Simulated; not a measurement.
Run report: Al2O3, single-point calculation

System: Al2O3 (Cm, 5 atoms in the cell).
Method: DFT LDA, scalar-relativistic, plane waves, PAW, PAW set soft_1, no spin polarisation.

The structure derives from a Materials Project entry. Figures and captions count atoms from 1; the log counts them from 0 in places.

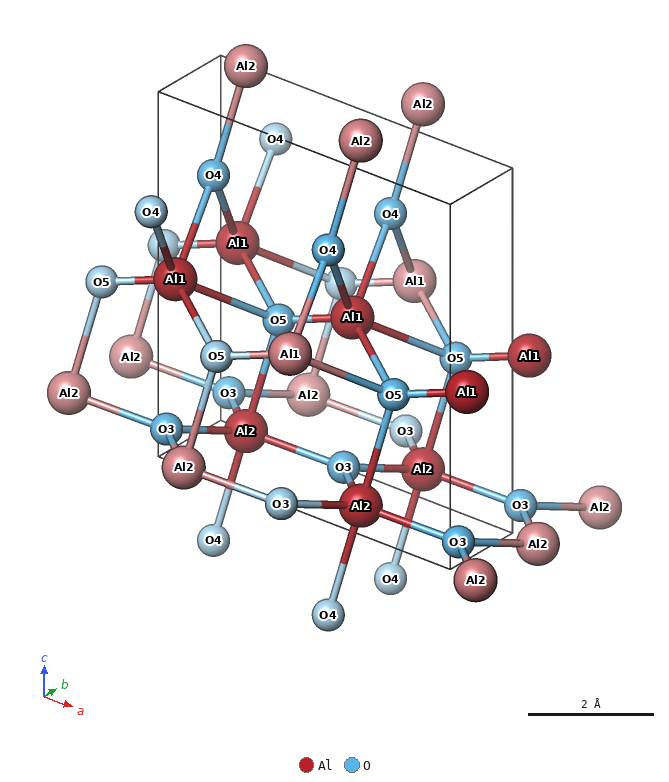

*The input geometry (ball-and-stick view of the cell 2 times as large as that of the calculation, set on its symmetry axes, seen slightly off an axis; neighbours outside the cell are drawn fainter; atoms are numbered from 1 in the order of the input). An atom can appear more than once, as a periodic image.*

## Input
```yaml
crystal:
  lattice:
    - [1.4941507754, 0.8626483524, 5.7166928801]
    - [-1.4941507754, 0.8626483524, 5.7166928801]
    - [0.0, -1.7252967048, 5.7166928801]
  atoms:
    - { symbol: Al, position: [0.6116937647, 0.9420717214, 0.9420717214] }
    - { symbol: Al, position: [0.3066502201, 0.3066502201, 0.3066502201] }
    - { symbol: O, position: [0.9718648741, 0.9718648741, 0.9718648741] }
    - { symbol: O, position: [0.4178966026, 0.4178966026, 0.4178966026] }
    - { symbol: O, position: [0.1935685468, 0.1935685468, 0.1935685468] }
basis:
  ecutwfc: 420
kpoints:
  mp_grid: { grid: [9, 9, 9] }
hamiltonian:
  xc: lda
  pseudopotentials: { kind: paw, paw: { folder: soft_1 } }
scf:
  occupations: { method: gaussian, width: 0.05 }
output:
  forces: true
  stress: true
  eigenvalues: true
  write_density: true
  write_potential: true
  elf: true
  volumetric_format: npy
```

Machine: 2 threads of Arm Neoverse N1, 98 GiB of memory available, shared host.

Command:
```bash
dft run input.yaml --threads 2 --pin off --max-ram 4096MiB --backend cpu --events-out ev --progress --plain --runs-dir out
```

## What the program printed
```
Warning: [file] the record states the generating functional pbe (its physics header spells it `PBE`), which answers neither for hamiltonian.xc's functional nor for the lda family's — results may be inconsistent (PPs are generated against a specific XC)
Warning: [file] the record states the generating functional pbe (its physics header spells it `PBE`), which answers neither for hamiltonian.xc's functional nor for the lda family's — results may be inconsistent (PPs are generated against a specific XC)
basis.fft_grid_basis auto: the FFT boxes are laid along the combinations [[1, -1, 0], [0, 1, 0], [0, -1, 1]] of the cell's own vectors, 2.988, 5.971 and 2.988 Å long. The dense box has 20×40×20 points. Along the cell's own vectors, as sized, it would have 40×40×40, 4.00 times as many. Of the 2 symmetry operations that the crystal satisfies within crystal.symmetry.tolerance (time reversal apart; of a slab, those that keep its plane) the dense box along the cell's own vectors carries 2, and the one as laid loses 1 of those. basis.fft_grid_basis: typed keeps the cell's own vectors: state it where this run's energies or levels are differenced outside the engine with another run's, or held beside a run that keeps those vectors. Those combinations have planes normal to reciprocal vector 3, as the cell's own vectors have. Each planar average written beside output.write_density, output.write_potential has a row for each plane of the box: 20. The volumetric files lie along those combinations, not along the cell's own vectors: a cube or XSF file states them, and fields.json those of NumPy files.
Engine: dft, aarch64-unknown-linux-gnu
Pseudopotentials: kind: paw
Pseudopotential: Al, paw, valence charge 3, recommended cutoff 420 eV (normal), [file]
Pseudopotential: O, paw, valence charge 6, recommended cutoff 420 eV (normal), [file]
Functional definition: SPW92
  exchange = slater_x
  correlation = pw_c
Crystal: 5 atoms, lattice volume = 44.210 Å³
Basis set: ecut = 420 eV, 817 PW (Γ), FFT grids on a1−a2, a2, −a2+a3
Bands: 17, of which v1, the nominal top of the filled ones, is band 12 counted from 1 (11 counted from 0)
Symmetry: 2 space group operations
Space group: Cm (ITA 8), of the structure as read, at distance tolerance 3.5e-5 Å
k-points: 205 of 729 (time reversal used)
Non-local potential: Al, projectors of the file, l = 0: 2, l = 1: 2, l = 2: 1
Non-local potential: O, projectors of the file, l = 0: 2, l = 1: 2, l = 2: 1
PAW form: soft (Blöchl's): semilocal exchange-correlation on the pseudo side does not see the compensation charge
PAW frozen core: Al, regenerated for the run's functional, and the local potential with it (the file was generated under x = pbe(κ = 0.804, μ = 0.2195149727645171), c = pbe(β = 0.06672455060314922))
PAW frozen core: O, regenerated for the run's functional, and the local potential with it (the file was generated under x = pbe(κ = 0.804, μ = 0.2195149727645171), c = pbe(β = 0.06672455060314922))
PAW one-centre angular grid: Al, 110 points (default); XC on 64 Gauss nodes
PAW one-centre angular grid: O, 110 points (default); XC on 64 Gauss nodes
Initial density: superposition of atomic densities (chi_scale 0.1, normalization cell, long waves kept (reshape's long-wave potential 0.14 eV rms))
Initial wavefunctions: pseudopotential atomic-orbital guess
Functional: x = slater, c = lda
SCF iter   1: F=—  HF=-2694.748661 eV  |F-HF|=—  |Δ(HF+E_count)|=         —  Δρ=1.80e-1  dr2=1.21e1  ethr=3.10e-3  ⟨swp⟩=6.3  Hψ=20766  notcnv=0
preconditioner: auto → none  [insulator: Δε(μ)=3.422 eV  Ē_g=17.717 eV  σ=0.050 eV  W_gap=1.00  n_scr=10 (ndim 8)  ℏωp=27.4 eV  f_vac=0.000  D(μ)=0.00/eV (n_scr^D=0)  ε∞_Penn≈3.4]
SCF iter   2: F=—  HF=-2690.685502 eV  |F-HF|=—  |Δ(HF+E_count)|=    4.06e0  Δρ=4.07e-2  dr2=4.10e-1  ethr=3.10e-3  ⟨swp⟩=3.0  Hψ=9241  notcnv=0  defer=205
SCF iter   3: F=—  HF=-2690.507995 eV  |F-HF|=—  |Δ(HF+E_count)|=   1.78e-1  Δρ=1.49e-2  dr2=5.43e-2  ethr=1.71e-3  ⟨swp⟩=2.2  Hψ=4397  notcnv=0  defer=205
SCF iter   4: F=—  HF=-2690.486201 eV  |F-HF|=—  |Δ(HF+E_count)|=   2.18e-2  Δρ=2.26e-3  dr2=1.95e-3  ethr=2.26e-4  ⟨swp⟩=3.0  Hψ=6394  notcnv=0  defer=205
SCF iter   5: F=—  HF=-2690.485539 eV  |F-HF|=—  |Δ(HF+E_count)|=   6.62e-4  Δρ=4.63e-4  dr2=5.85e-5  ethr=8.11e-6  ⟨swp⟩=2.0  Hψ=5290  notcnv=0  defer=205
SCF iter   6: F=—  HF=-2690.485521 eV  |F-HF|=—  |Δ(HF+E_count)|=   1.73e-5  Δρ=1.09e-4  dr2=2.35e-6  ethr=2.44e-7  ⟨swp⟩=2.8  Hψ=5500  notcnv=0  defer=205
SCF iter   7: F=—  HF=-2690.485521 eV  |F-HF|=—  |Δ(HF+E_count)|=   5.47e-7  Δρ=2.57e-5  dr2=2.71e-7  ethr=9.78e-9  ⟨swp⟩=2.4  Hψ=5271  notcnv=0  defer=205
SCF iter   8: F=-2690.485521 eV  HF=-2690.485521 eV  |F-HF|=1.54e-9  |Δ(HF+E_count)|=   8.82e-8  Δρ=3.79e-6  dr2=3.49e-9  ethr=4.17e-10  ⟨swp⟩=15.1  Hψ=28493  notcnv=0
SCF 1 converged in 8 iterations: F = -2690.485521 eV  dr2 = 3.49e-9
  greatest PAW one-centre occupation: 0.883 electrons in one spin orbital (limit 2), on the O atom at site 4 (counted from 0), in its partial waves of l = 0
SCF converged after 8 iterations
Free energy (F): -2690.485521 eV
Harris-Foulkes:  -2690.485521 eV  (|F-HF|=1.54e-9)
Internal energy: -2690.485521 eV  (E = F + TS)
E sigma→0 (E₀):  -2690.485521 eV
Fermi energy:    10.275375 eV
--- Per-component energies (eV) ---
  E_band       = 9.030554
  E_kinetic    = 576.379422
  E_local      = -1065.512664  (includes V_loc(G=0)·N_el)
  E_nonlocal   = 192.315732
  E_hartree    = 396.731297
  E_xc         = -292.417929
  E_vxc        = -338.413056  (∫ρ·V_xc dr)
  E_paw        = -1353.115884  (= ΣΔE_a)
  E_vpaw       = -149.204647  (= ΣTr[D̂ρ^β])
  E_aug_tail   = 0.002493  (compensation charges beyond the density's cutoff)
  E_ewald      = -1145.270185
  E_core_change = 0.402198  (= ΣΔE_core)
  E_smearing   = -0.000000  (= −TS)
  E_closure    = -0.000000  (closes the sum)
  Σ components = -2690.485521   (vs F -2690.485521, Δ=0.00e0)
--- Forces (eV/Å), atoms counted from 1 ---
  atom   1  Al    34.93037468    20.16706122   -23.27932836
  atom   2  Al    -0.21997192    -0.12700085     4.47184969
  atom   3  O     -0.11068523    -0.06390415    -2.02208245
  atom   4  O      0.14865829     0.08582790     1.80165450
  atom   5  O    -34.74835684   -20.06197318    19.02792304
  max |Σ_I F_I| component: 1.90e-5 eV/Å
--- Stress (GPa, compression-positive) ---
      136.442350      75.583366     -66.431442
       75.583366      49.166197     -38.354211
      -66.431439     -38.354209      10.136227
  P = ⅓ Tr σ = 65.2483 GPa (652.483 kbar)
--- Band table (eV; the first three rows and the last of 205) ---
  k-point 0: bands = ["-13.2457", "-11.5445", "-7.3675", "1.1488", "2.4580", "2.9047", "3.0047", "3.5607", "3.7850", "7.3461", "8.5930", "9.3929", "11.1574", "14.0764", "16.5957", "18.7854", "19.6186"]
  k-point 1: bands = ["-13.1247", "-11.4884", "-7.2917", "1.0476", "1.9902", "2.6568", "2.9741", "3.4783", "4.0404", "7.2252", "8.1443", "9.2665", "11.7805", "14.3052", "16.6232", "18.7759", "19.6076"]
  k-point 2: bands = ["-12.7925", "-11.3512", "-7.1012", "0.6127", "1.2236", "2.3410", "2.6322", "3.3902", "4.3601", "6.8734", "7.3723", "9.0765", "12.9512", "14.4041", "16.8400", "18.4948", "18.8457"]
  k-point 204: bands = ["-11.9144", "-11.2351", "-6.8102", "-0.6018", "0.3418", "2.1245", "2.4527", "3.3310", "3.9896", "6.4976", "7.2374", "8.1995", "13.3550", "15.2388", "16.2785", "17.4986", "19.2485"]
```

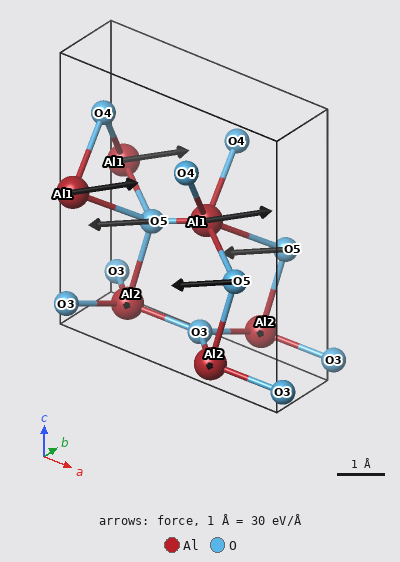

*Forces on the atoms as black arrows (ball-and-stick view of the cell 2 times as large as that of the calculation, set on its symmetry axes, seen slightly off an axis; atoms are numbered from 1 in the order of the input); the smallest are left out.*

The largest act on Al1 (46.57 eV/Å); O5 (44.41 eV/Å). The geometry is not a stationary point of this energy.

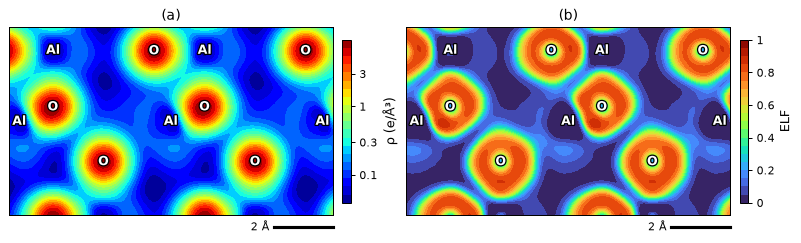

*(a) valence electron density; (b) electron localisation function on the (010) plane of the conventional cell.*

Al–O (1.25 Å): ρ is about 2 e/Å³ halfway; the ELF is about 0.75 at the midpoint. Away from the nuclei the density in this plane falls to 0.04 e/Å³ at its lowest. In a PAW calculation such maps are meaningful between the atoms, not at the nuclei.

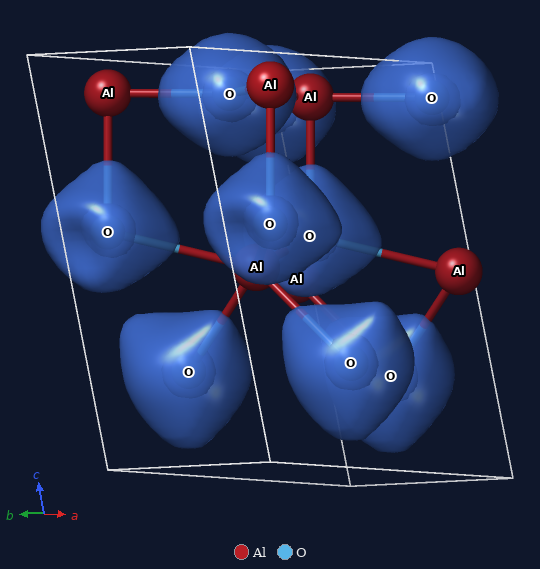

*Isosurface of the electron localisation function at 0.7 (blue), seen at an oblique angle. Core shells and regions of very low density are left out. Sticks mark near contacts. The outline is the cell set on symmetry axes.*

Profiles from the grid: Al–O (1.25 Å): the ELF is about 0.75 at the midpoint.

## Key numbers

- outcome: converged
- space group (tolerance 0.01 Å): Cm (8)
- electrons treated: 24
- free energy: −2690.4855 eV
- Fermi energy: 10.275 eV
- gap on the k-point mesh: 1.76 eV
- pressure: 65.25 GPa
- largest force (length of the vector): 46.570 eV/Å
- wall time: 21 s (CPU time 41 s)
- peak memory: 0.42 GiB

## Notes

The program warns: the PAW datasets were made with another functional.
